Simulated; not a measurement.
**NbCN3: one candidate of a structure search**

Where does this trial cell of NbCN3 go when cell and atoms are let free?

Program: an electronic-structure code. Level of theory: DFT PBE, scalar-relativistic, plane waves, PAW. These are calculated values, not measurements.

2 further runs of the same task are left out: 1 for a known fault of the program, 1 set aside as unsound or not needed.

## (1) The starting structure

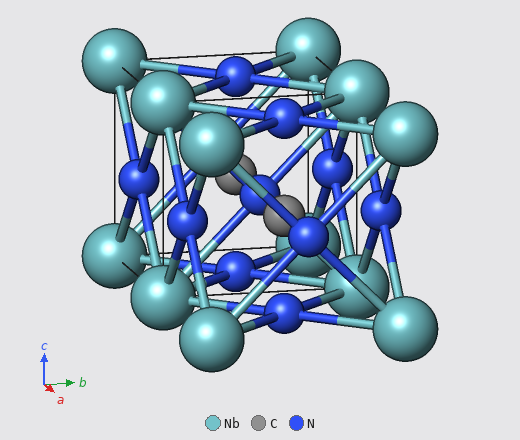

The starting structure, seen slightly off an axis (niobium teal, carbon grey, nitrogen blue). 2×1×1 cells are drawn. Atoms on the faces are drawn again on the opposite ones.

Coordinates:

```cif
data_structure
_symmetry_space_group_name_H-M 'Pm-3m'
_symmetry_Int_Tables_number 221
_cell_length_a 3.9255
_cell_length_b 3.9255
_cell_length_c 3.9255
_cell_angle_alpha 90.000
_cell_angle_beta 90.000
_cell_angle_gamma 90.000
_cell_volume 60.49
loop_
_atom_site_label
_atom_site_type_symbol
_atom_site_symmetry_multiplicity
_atom_site_Wyckoff_symbol
_atom_site_fract_x
_atom_site_fract_y
_atom_site_fract_z
_atom_site_occupancy
Nb1 Nb 1 a 0.00000 0.00000 0.00000 1
C1 C 1 b 0.50000 0.50000 0.50000 1
N1 N 3 c 0.50000 0.50000 0.00000 1
```

A structure generator made this guess: species swapped into a database cell of Nd3SnN (Pm-3m, No. 221), with N on the Nd sites, Nb on the Sn sites and C on the N sites. Lengths come from tabulated atomic sizes and are only a guess.

## (2) Probe: one point on a coarse mesh

The input, input.yaml:

```yaml
crystal:
  lattice:
    - [3.92553413, 0.0, 0.0]
    - [0.0, 3.92553413, 0.0]
    - [0.0, 0.0, 3.92553413]
  atoms:
    - { symbol: Nb, position: [0.0, 0.0, 0.0] }
    - { symbol: C, position: [0.5, 0.5, 0.5] }
    - { symbol: "N", position: [0.5, 0.5, 0.0] }
    - { symbol: "N", position: [0.5, 0.0, 0.5] }
    - { symbol: "N", position: [0.0, 0.5, 0.5] }
basis:
  ecutwfc: 420
kpoints:
  mp_grid: { grid: [4, 4, 4] }
hamiltonian:
  xc: pbe
scf:
  occupations: { method: gaussian, width: 0.1 }
  lower_state_search: "off"
output:
  forces: true
  stress: true
  eigenvalues: true
```

Command:

```bash
$ dft run input.yaml --threads 1 --pin off --max-ram 2560MiB --backend cpu --events-out ev --progress --plain --runs-dir out
```

Log, cut to the lines that bear on the results:

```text
[...]
SCF converged after 8 iterations
Free energy (F): -5943.208587 eV
[...]
E sigma→0 (E₀):  -5943.202251 eV
Entropy (-TS):   -0.012671 eV (-2.534 meV/atom)
Fermi energy:    8.657269 eV
[...]
--- Forces (eV/Å), atoms counted from 1 ---
  atom   1  Nb    -0.00000000    -0.00000000     0.00000000
  atom   2  C      0.00000000    -0.00000000    -0.00000000
  atom   3  N      0.00000000    -0.00000000     0.00000000
  atom   4  N      0.00000000    -0.00000000    -0.00000000
  atom   5  N      0.00000000    -0.00000000    -0.00000000
[...]
--- Stress (GPa, compression-positive) ---
      -46.554353       0.000000       0.000000
        0.000000     -46.554353       0.000000
        0.000000       0.000000     -46.554353
  P = ⅓ Tr σ = -46.5544 GPa (-465.544 kbar)
--- Band table (eV; the first three rows and the last of 10) ---
  k-point 0: bands = ["-48.1776", "-24.0172", "-24.0172", "-24.0172", "-7.5027", "-3.2480", "-3.2480", "2.9220", "2.9220", "2.9220", "3.8986", "8.1344", "8.1344", "8.1344", "8.2945", "8.2945", "8.4210", "8.4210", "8.4210", "8.9218", "8.9218"]
[...]
```

It took 0.97 s on 1 thread of Arm Neoverse V2, shared host; peak memory 0.29 GiB.

From the probe: pressure -46.6 GPa, largest force 0.00 eV/Å, gap on this mesh none (metal). A guess like this is first relaxed loosely on the coarse mesh.

## (3) A loose first relaxation

Changes to input.yaml since step 2:

```diff
@@ -24 +24,6 @@
   eigenvalues: true
+relax:
+  adjacent_minimum: "off"
+  f_tol: 0.04
+  max_steps: 70
+  cell: { stress_tol: 0.4 }
```

Command:

```bash
$ dft run input.yaml --threads 1 --pin off --max-ram 2560MiB --backend cpu --events-out ev --progress --plain --runs-dir out
```

Log:

```text
Warning: RAYON_NUM_THREADS=1 ignored (pool sized by the plan → 1); use --threads N
Engine: dft, aarch64-unknown-linux-gnu
Pseudopotentials: kind: paw
Pseudopotential: Nb, paw, valence charge 13, recommended cutoff 420 eV (normal), Nb.paw
Pseudopotential: C, paw, valence charge 4, recommended cutoff 420 eV (normal), C.paw
Pseudopotential: N, paw, valence charge 5, recommended cutoff 420 eV (normal), N.paw
Functional definition: PBE
  parameter kappa = 0.804
  parameter beta = 0.06672455060314922
  exchange = pbe_x(kappa = kappa, mu = beta*pi^2/3)
  correlation = pbe_c(beta = beta)
Crystal: 5 atoms, lattice volume = 60.492 Å³
Basis set: ecut = 420 eV, 1213 PW (Γ), exchange–correlation on 54×54×54 points (8 copies of the dense FFT grid, shifted against one another)
Bands: 21, of which v1, the nominal top of the filled ones, is band 16 counted from 1 (15 counted from 0)
Symmetry: 48 space group operations
Space group: Pm-3m (ITA 221), of the structure as read, at distance tolerance 3.9e-5 Å
k-points: 10 of 64
Non-local potential: Nb, projectors of the file, l = 0: 3, l = 1: 2, l = 2: 2, l = 3: 1
Non-local potential: C, projectors of the file, l = 0: 2, l = 1: 2, l = 2: 1
Non-local potential: N, projectors of the file, l = 0: 2, l = 1: 2, l = 2: 1
PAW form: soft (Blöchl's): semilocal exchange-correlation on the pseudo side does not see the compensation charge
PAW one-centre angular grid: Nb, 590 points (default); XC on 64 Gauss nodes
PAW one-centre angular grid: C, 110 points (default); XC on 64 Gauss nodes
PAW one-centre angular grid: N, 110 points (default); XC on 64 Gauss nodes
Initial density: superposition of atomic densities (neutral atoms: chi_scale 0, normalization atom), corrected by the library's trained network
Initial wavefunctions: pseudopotential atomic-orbital guess
Functional: x = pbe(κ = 0.804, μ = 0.2195149727645171), c = pbe(β = 0.06672455060314922)
SCF iter   1: F=—  HF=-5943.236853 eV  |F-HF|=—  |Δ(HF+E_count)|=         —  Δρ=1.62e-2  dr2=2.54e-1  ethr=1.77e-3  ⟨swp⟩=4.4  Hψ=860  notcnv=0
preconditioner: auto → Resta (q_TF=auto, 2.454 Å⁻¹)  ε∞=12.0  [insulator: Δε(μ)=0.166 eV  Ē_g=7.061 eV  σ=0.100 eV  W_gap=0.76  n_scr=18 (ndim 8)  ℏωp=23.4 eV  f_vac=0.000  D(μ)=2.36/eV (n_scr^D=18)  ε∞_Penn≈12.0]
SCF iter   2: F=—  HF=-5943.212222 eV  |F-HF|=—  |Δ(HF+E_count)|=   2.46e-2  Δρ=6.28e-3  dr2=4.08e-2  ethr=7.95e-4  ⟨swp⟩=1.9  Hψ=306  notcnv=0  defer=1
SCF iter   3: F=—  HF=-5943.208434 eV  |F-HF|=—  |Δ(HF+E_count)|=   3.79e-3  Δρ=1.11e-3  dr2=4.06e-4  ethr=1.27e-4  ⟨swp⟩=1.9  Hψ=219  notcnv=0  defer=1
SCF iter   4: F=—  HF=-5943.208631 eV  |F-HF|=—  |Δ(HF+E_count)|=   1.97e-4  Δρ=4.31e-4  dr2=1.47e-4  ethr=1.27e-6  ⟨swp⟩=2.5  Hψ=350  notcnv=0  defer=1
SCF iter   5: F=—  HF=-5943.208628 eV  |F-HF|=—  |Δ(HF+E_count)|=   3.39e-6  Δρ=1.15e-4  dr2=1.01e-5  ethr=4.59e-7  ⟨swp⟩=2.0  Hψ=266  notcnv=0  defer=1
SCF iter   6: F=—  HF=-5943.208587 eV  |F-HF|=—  |Δ(HF+E_count)|=   4.11e-5  Δρ=3.65e-5  dr2=1.56e-6  ethr=3.14e-8  ⟨swp⟩=2.5  Hψ=339  notcnv=0  defer=4
SCF iter   7: F=—  HF=-5943.208587 eV  |F-HF|=—  |Δ(HF+E_count)|=   6.93e-8  Δρ=1.06e-5  dr2=1.39e-7  ethr=4.86e-9  ⟨swp⟩=1.3  Hψ=209  notcnv=0  defer=4
SCF iter   8: F=-5943.208587 eV  HF=-5943.208587 eV  |F-HF|=1.12e-9  |Δ(HF+E_count)|=   6.84e-9  Δρ=1.41e-6  dr2=1.77e-9  ethr=3.13e-10  ⟨swp⟩=5.0  Hψ=635  notcnv=0
SCF 1 converged in 8 iterations: F = -5943.208587 eV  dr2 = 1.77e-9
relax step   1: F+E_penalty+E_count = -5943.20858666 eV  Δ(F+E_penalty+E_count) = +0.000e0 eV  max|allowed force component| = 7.652e-30 eV/Å  Δτ_max = 0.0000 Å  P = -46.554 GPa  Ω = 60.492 Å³  (8 SCF iters, dr2 threshold 1.00e-7 eV, accepted)
Crystal: 5 atoms, lattice volume = 52.069 Å³
Basis set: ecut = 420 eV, 1021 PW (Γ), exchange–correlation on 54×54×54 points (8 copies of the dense FFT grid, shifted against one another)
Initial density: handed on by an earlier stage of this run
Initial wavefunctions: those handed on with the density
iter 1 solved again at ethr=2.23e-3 eV; its pass at ethr=3.10e-3 eV (dr2=7.14e-1 eV) is discarded
SCF iter   1: F=—  HF=-5945.672840 eV  |F-HF|=—  |Δ(HF+E_count)|=         —  Δρ=2.99e-2  dr2=7.16e-1  ethr=2.23e-3  ⟨swp⟩=1.0  Hψ=1339  notcnv=0
preconditioner: auto → Kerker (q_TF=auto, 2.516 Å⁻¹)  [metal: Δε(μ)=0.095 eV  Ē_g=7.942 eV  σ=0.100 eV  W_gap=0.50  n_scr=18 (ndim 8)  ℏωp=25.2 eV  f_vac=0.000  D(μ)=3.75/eV (n_scr^D=32)]
SCF iter   2: F=—  HF=-5945.610605 eV  |F-HF|=—  |Δ(HF+E_count)|=   6.22e-2  Δρ=1.42e-2  dr2=1.86e-1  ethr=2.23e-3  ⟨swp⟩=1.0  Hψ=210  notcnv=0
preconditioner: auto → Resta (q_TF=auto, 2.516 Å⁻¹)  ε∞=11.2  [insulator: Δε(μ)=0.121 eV  Ē_g=7.881 eV  σ=0.100 eV  W_gap=0.61  n_scr=18 (ndim 8)  ℏωp=25.2 eV  f_vac=0.000  D(μ)=2.78/eV (n_scr^D=26)  ε∞_Penn≈11.2]
SCF iter   3: F=—  HF=-5945.591422 eV  |F-HF|=—  |Δ(HF+E_count)|=   1.92e-2  Δρ=3.31e-3  dr2=5.92e-3  ethr=5.82e-4  ⟨swp⟩=1.7  Hψ=240  notcnv=0
SCF iter   4: F=—  HF=-5945.590981 eV  |F-HF|=—  |Δ(HF+E_count)|=   4.41e-4  Δρ=8.41e-4  dr2=1.97e-4  ethr=1.85e-5  ⟨swp⟩=2.0  Hψ=282  notcnv=0
SCF iter   5: F=—  HF=-5945.590916 eV  |F-HF|=—  |Δ(HF+E_count)|=   6.50e-5  Δρ=1.00e-4  dr2=5.43e-6  ethr=6.15e-7  ⟨swp⟩=2.1  Hψ=376  notcnv=0
SCF iter   6: F=-5945.590916 eV  HF=-5945.590916 eV  |F-HF|=3.54e-8  |Δ(HF+E_count)|=   4.48e-7  Δρ=1.91e-5  dr2=1.53e-7  ethr=1.56e-9  ⟨swp⟩=5.1  Hψ=910  notcnv=0
SCF 2 converged in 6 iterations: F = -5945.590916 eV  dr2 = 1.53e-7
relax step   2: F+E_penalty+E_count = -5945.59091645 eV  Δ(F+E_penalty+E_count) = -2.382e0 eV  max|allowed force component| = 3.290e-30 eV/Å  Δτ_max = 0.0000 Å  P = -41.652 GPa  Ω = 52.069 Å³  energy of the carried Pulay correction = +2.641e-2 eV  (6 SCF iters, dr2 threshold 5.00e-7 eV, accepted)
Crystal: 5 atoms, lattice volume = 44.467 Å³
Basis set: ecut = 420 eV, 895 PW (Γ), exchange–correlation on 54×54×54 points (8 copies of the dense FFT grid, shifted against one another)
SCF iter   1: F=—  HF=-5947.420410 eV  |F-HF|=—  |Δ(HF+E_count)|=         —  Δρ=4.94e-2  dr2=1.27e0  ethr=3.10e-3  ⟨swp⟩=9.3  Hψ=1069  notcnv=0
preconditioner: auto → Kerker (q_TF=auto, 2.583 Å⁻¹)  [metal: Δε(μ)=0.031 eV  Ē_g=9.008 eV  σ=0.100 eV  W_gap=0.17  n_scr=18 (ndim 8)  ℏωp=27.3 eV  f_vac=0.000  D(μ)=5.08/eV (n_scr^D=80)]
SCF iter   2: F=—  HF=-5947.299183 eV  |F-HF|=—  |Δ(HF+E_count)|=   1.21e-1  Δρ=2.04e-2  dr2=2.45e-1  ethr=3.10e-3  ⟨swp⟩=1.1  Hψ=291  notcnv=0
SCF iter   3: F=—  HF=-5947.271242 eV  |F-HF|=—  |Δ(HF+E_count)|=   2.79e-2  Δρ=5.09e-3  dr2=1.46e-2  ethr=7.67e-4  ⟨swp⟩=1.8  Hψ=244  notcnv=0  defer=5
SCF iter   4: F=—  HF=-5947.269997 eV  |F-HF|=—  |Δ(HF+E_count)|=   1.24e-3  Δρ=1.47e-3  dr2=7.27e-4  ethr=4.56e-5  ⟨swp⟩=1.7  Hψ=212  notcnv=0  defer=5
SCF iter   5: F=—  HF=-5947.269977 eV  |F-HF|=—  |Δ(HF+E_count)|=   2.04e-5  Δρ=1.75e-4  dr2=2.16e-5  ethr=2.27e-6  ⟨swp⟩=2.6  Hψ=307  notcnv=0  defer=5
SCF iter   6: F=—  HF=-5947.269965 eV  |F-HF|=—  |Δ(HF+E_count)|=   1.20e-5  Δρ=5.36e-5  dr2=4.77e-7  ethr=1.56e-9  ⟨swp⟩=5.9  Hψ=1005  notcnv=0
SCF iter   7: F=-5947.269965 eV  HF=-5947.269965 eV  |F-HF|=9.41e-9  |Δ(HF+E_count)|=   7.81e-8  Δρ=8.61e-6  dr2=2.36e-8  ethr=1.49e-9  ⟨swp⟩=2.5  Hψ=669  notcnv=0
SCF 3 converged in 7 iterations: F = -5947.269965 eV  dr2 = 2.36e-8
relax step   3: F+E_penalty+E_count = -5947.26996488 eV  Δ(F+E_penalty+E_count) = -1.679e0 eV  max|allowed force component| = 1.330e-30 eV/Å  Δτ_max = 0.0000 Å  P = -25.177 GPa  Ω = 44.467 Å³  energy of the carried Pulay correction = +5.391e-2 eV  (7 SCF iters, dr2 threshold 5.00e-7 eV, accepted)
[... 12 lines left out ...]
relax step   4: F+E_penalty+E_count = -5947.69196833 eV  Δ(F+E_penalty+E_count) = -4.220e-1 eV  max|allowed force component| = 9.598e-31 eV/Å  Δτ_max = 0.0000 Å  P = +12.157 GPa  Ω = 37.643 Å³  energy of the carried Pulay correction = +8.221e-2 eV  (7 SCF iters, dr2 threshold 5.00e-7 eV, accepted)
[... 12 lines left out ...]
relax step   5: F+E_penalty+E_count = -5947.74426022 eV  Δ(F+E_penalty+E_count) = -5.229e-2 eV  max|allowed force component| = 6.041e-30 eV/Å  Δτ_max = 0.0000 Å  P = -0.203 GPa  Ω = 39.303 Å³  energy of the carried Pulay correction = +7.497e-2 eV  (7 SCF iters, dr2 threshold 5.00e-7 eV, accepted)
[... 12 lines left out ...]
relax step   6: F+E_penalty+E_count = -5947.72702457 eV  Δ(F+E_penalty+E_count) = +1.724e-2 eV  max|allowed force component| = 1.315e-30 eV/Å  Δτ_max = 0.0000 Å  P = -0.923 GPa  Ω = 39.303 Å³  stress off target by 9.23e-1 GPa  SCF on the basis re-selected at this cell (its energy is not comparable with the rows above)  (6 SCF iters)
[... 12 lines left out ...]
relax step   7: F+E_penalty+E_count = -5947.72809545 eV  Δ(F+E_penalty+E_count) = -1.071e-3 eV  max|allowed force component| = 1.236e-30 eV/Å  Δτ_max = 0.0000 Å  P = +0.017 GPa  Ω = 39.166 Å³  energy of the carried Pulay correction = +6.826e-4 eV  (6 SCF iters, dr2 threshold 5.00e-7 eV, accepted)
iter 1 solved again at ethr=5.11e-8 eV; its pass at ethr=3.10e-3 eV (dr2=1.63e-5 eV) is discarded
SCF iter   1: F=—  HF=-5947.727505 eV  |F-HF|=—  |Δ(HF+E_count)|=         —  Δρ=2.25e-5  dr2=4.40e-8  ethr=5.11e-8  ⟨swp⟩=2.7  Hψ=1446  notcnv=0
preconditioner: auto → Kerker (q_TF=auto, 2.638 Å⁻¹)  [metal: Δε(μ)=0.048 eV  Ē_g=9.816 eV  σ=0.100 eV  W_gap=0.26  n_scr=18 (ndim 8)  ℏωp=29.1 eV  f_vac=0.000  D(μ)=6.59/eV (n_scr^D=92)]
SCF iter   2: F=—  HF=-5947.727543 eV  |F-HF|=—  |Δ(HF+E_count)|=   3.79e-5  Δρ=1.26e-5  dr2=1.36e-8  ethr=1.38e-10  ⟨swp⟩=2.0  Hψ=348  notcnv=0
iter 3 did not close the SCF: its close was put off for the readings that it lacked (scf_convergence_deferred on its scf_iter line)
SCF iter   3: F=-5947.727543 eV  HF=-5947.727543 eV  |F-HF|=2.25e-9  |Δ(HF+E_count)|=   1.26e-8  Δρ=4.61e-6  dr2=1.35e-9  ethr=4.26e-11  ⟨swp⟩=2.6  Hψ=327  notcnv=0
iter 4 did not close the SCF: its close was put off for the readings that it lacked (scf_convergence_deferred on its scf_iter line)
SCF iter   4: F=-5947.727543 eV  HF=-5947.727543 eV  |F-HF|=1.46e-11  |Δ(HF+E_count)|=   2.50e-9  Δρ=6.23e-7  dr2=5.73e-11  ethr=4.23e-12  ⟨swp⟩=2.1  Hψ=313  notcnv=0
iter 5 did not close the SCF: its close was put off for the readings that it lacked (scf_convergence_deferred on its scf_iter line)
SCF iter   5: F=-5947.727543 eV  HF=-5947.727543 eV  |F-HF|=6.37e-12  |Δ(HF+E_count)|=  3.82e-11  Δρ=1.31e-7  dr2=5.83e-12  ethr=1.00e-12  ⟨swp⟩=1.0  Hψ=210  notcnv=0
SCF iter   6: F=-5947.727543 eV  HF=-5947.727543 eV  |F-HF|=9.09e-13  |Δ(HF+E_count)|=    0.00e0  Δρ=4.43e-8  dr2=8.38e-13  ethr=1.00e-12  ⟨swp⟩=1.7  Hψ=475  notcnv=0
SCF 8 converged in 6 iterations: F = -5947.727543 eV  dr2 = 8.38e-13
relax step   8: F+E_penalty+E_count = -5947.72754329 eV  Δ(F+E_penalty+E_count) = +5.522e-4 eV  max|allowed force component| = 1.801e-30 eV/Å  Δτ_max = 0.0000 Å  P = -0.006 GPa  Ω = 39.166 Å³  stress off target by 5.56e-3 GPa  SCF on the basis re-selected at this cell (its energy is not comparable with the rows above)  (6 SCF iters)
basis re-selected at this cell: Δ(F+E_penalty+E_count) = +5.522e-4 eV, ΔP = -0.023 GPa vs the last step (what re-selecting the basis moved, of the pressure what is left beyond the Pulay correction that the steps carried, after the strain that the cell walked since its last selection, with what the two solves' SCF thresholds leave and, on support functions, any second-order correction that the steps lacked; it is no measure of the basis error at this ecutwfc). This SCF's stress stands 5.56e-3 GPa from its target on what of the cell is left free (relax.cell.stress_tol is 4.00e-1 GPa) and its largest allowed force component is 1.80e-30 eV/Å (relax.f_tol is 4.00e-2 eV/Å): within both
SCF converged after 6 iterations
Free energy (F): -5947.727543 eV
Harris-Foulkes:  -5947.727543 eV  (|F-HF|=9.09e-13)
Internal energy: -5947.694616 eV  (E = F + TS)
E sigma→0 (E₀):  -5947.711080 eV
Entropy (-TS):   -0.032927 eV (-6.585 meV/atom)
Fermi energy:    16.245512 eV
--- Per-component energies (eV) ---
  E_band       = 35.873959
  E_kinetic    = 865.115976
  E_local      = -975.904187  (includes V_loc(G=0)·N_el)
  E_nonlocal   = 282.423967
  E_hartree    = 265.063009
  E_xc         = -402.492203
  E_vxc        = -500.198714  (∫ρ·V_xc dr)
  E_paw        = -3549.803345  (= ΣΔE_a)
  E_vpaw       = -165.689403  (= ΣTr[D̂ρ^β])
  E_aug_tail   = 0.000305  (compensation charges beyond the density's cutoff)
  E_ewald      = -2432.098139
  E_smearing   = -0.032927  (= −TS)
  E_closure    = -0.000000  (closes the sum)
  Σ components = -5947.727543   (vs F -5947.727543, Δ=0.00e0)
--- Forces (eV/Å), atoms counted from 1 ---
  atom   1  Nb    -0.00000000     0.00000000    -0.00000000
  atom   2  C     -0.00000000    -0.00000000     0.00000000
  atom   3  N      0.00000000    -0.00000000     0.00000000
  atom   4  N      0.00000000     0.00000000    -0.00000000
  atom   5  N     -0.00000000     0.00000000    -0.00000000
  max |Σ_I F_I| component: 1.58e-30 eV/Å
--- Stress (GPa, compression-positive) ---
       -0.005559       0.000000       0.000000
        0.000000      -0.005559       0.000000
        0.000000       0.000000      -0.005559
  P = ⅓ Tr σ = -0.0056 GPa (-0.056 kbar)
--- Band table (eV; the first three rows and the last of 10) ---
  k-point 0: bands = ["-40.1495", "-16.0472", "-16.0472", "-16.0472", "-4.3626", "3.4339", "3.4339", "6.9689", "6.9689", "6.9689", "12.9564", "14.9787", "14.9787", "14.9787", "15.9161", "15.9161", "15.9161", "15.9525", "15.9525", "16.6666", "16.6666"]
  k-point 1: bands = ["-40.1424", "-16.1757", "-16.0336", "-16.0336", "-3.7476", "1.5622", "3.6863", "7.0266", "7.0266", "8.4136", "12.3197", "13.6596", "13.6596", "14.1381", "14.9964", "14.9964", "15.3729", "16.7944", "16.9995", "18.9084", "19.2406"]
  k-point 2: bands = ["-40.1354", "-16.3004", "-16.0199", "-16.0199", "-2.7442", "-0.2194", "3.9809", "7.0674", "7.0674", "9.7940", "11.0025", "13.0836", "13.6242", "13.6242", "13.7193", "13.7193", "16.9292", "16.9723", "20.4819", "20.5309", "20.9811"]
  k-point 9: bands = ["-40.1085", "-16.2007", "-16.2007", "-16.2007", "0.3985", "0.3985", "0.3985", "0.8544", "10.3649", "10.3649", "10.3649", "16.3467", "16.3467", "17.5613", "17.5613", "17.5613", "17.7630", "17.7630", "17.7630", "18.1261", "18.1261"]
--- Relaxed structure (6 steps of the walk, 6 accepted, 2 SCFs on fresh bases) ---
  F+E_penalty+E_count = -5947.72754329 eV   max|allowed force component| = 1.801e-30 eV/Å   (the final SCF, on the basis selected at the relaxed cell)
  cell:  # Å, volume = 39.1659 Å³
    - [3.3960128011627693, -3.875934013079312e-33, 2.2950665170614563e-33]
    - [-5.930259287092363e-33, 3.3960128011627693, -7.703719777548943e-34]
    - [2.4074124304840457e-34, -7.703719777548943e-34, 3.3960128011627693]
  atoms:
    - { symbol: Nb, position: [-2.2454626589542183e-35, -7.154817007199102e-37, -1.1243283868450069e-36] }
    - { symbol: C, position: [0.5, 0.5, 0.5] }
    - { symbol: N, position: [0.5, 0.5, 5.366112755398739e-37] }
    - { symbol: N, position: [0.5, 3.0663501459041375e-37, 0.5] }
    - { symbol: N, position: [7.346463891335178e-36, 0.5, 0.5] }
```

It took 7.5 s on 1 thread of Arm Neoverse V2, shared host; peak memory 0.3 GiB.

The steps of the relaxation:

```
step  E - E(step 1) (eV/cell)  largest force component (eV/Å)  pressure (GPa)  volume (Å³)
   1                   0.0000                          0.0000          -46.55        60.49
   2                  -2.3823                          0.0000          -41.65        52.07
   3                  -4.0614                          0.0000          -25.18        44.47
   4                  -4.4834                          0.0000           12.16        37.64
   5                  -4.5357                          0.0000           -0.20        39.30
   6                  -4.5184                          0.0000           -0.92        39.30
   7                  -4.5195                          0.0000            0.02        39.17
   8                  -4.5190                          0.0000           -0.01        39.17
```

Step 1 is the start. Steps 6, 8 each repeat the geometry before them on a plane-wave basis chosen anew, so the energy can jump there without any move.

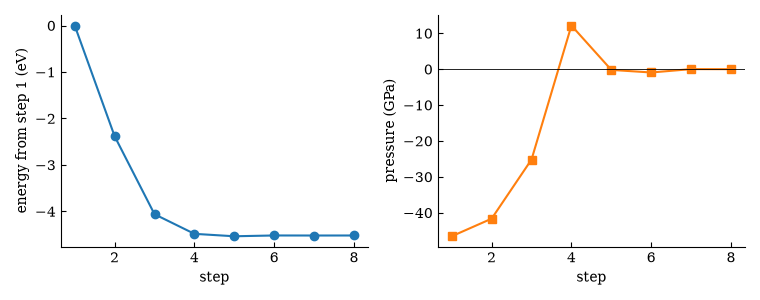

Energy and pressure along the relaxation.

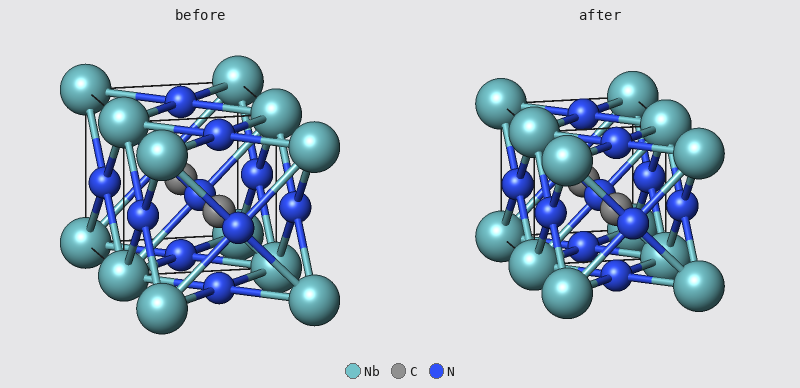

Before and after, at one scale.

|  | before | after | change |
| --- | --- | --- | --- |
| a (Å) | 3.926 | 3.396 | -13.5 % |
| b (Å) | 3.926 | 3.396 | -13.5 % |
| c (Å) | 3.926 | 3.396 | -13.5 % |
| volume (Å³/atom) | 12.10 | 7.83 | -35.3 % |
| shortest distance (Å) | 1.963 | 1.698 | -13.5 % |
| space group (0.01 Å) | Pm-3m | Pm-3m | same |

Forces and stress were held to the start's 48 operations: a distortion of lower symmetry was not tested.

(Part 1 of 2 ends here.)
